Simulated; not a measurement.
# Structure of Rb

Rb, cubic, space group Im3̄m (No. 229), with a = 5.572 Å. Cell and atoms were relaxed with PBEsol.

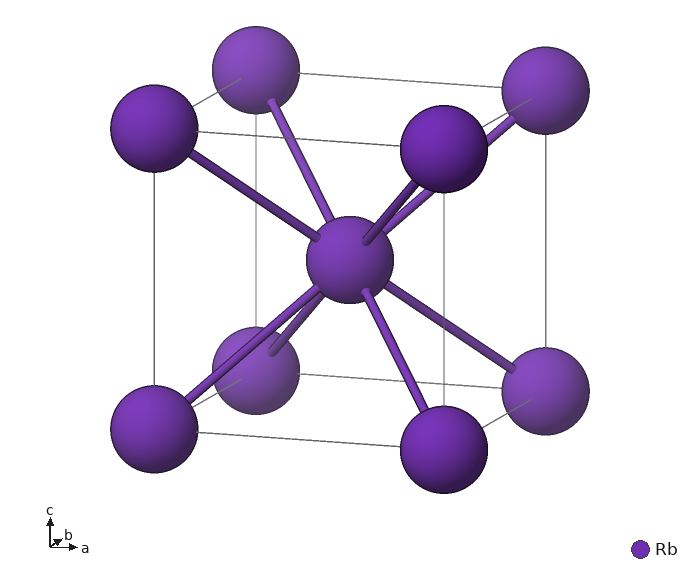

Thin lines mark the conventional cell.

Around each Rb lie eight Rb, at the corners of a regular cube, 4.83 Å away. Six more follow at 5.57 Å.

The conventional cell holds 2 formula units in 173.0 Å³, which makes a density of 1.64 g/cm³.

Measured cost: 3 s on 4 threads of Arm Neoverse V1, shared host (cell relaxation, PBEsol, Rb, 1 atom, k-mesh 10×10×10, cutoff 420 eV).
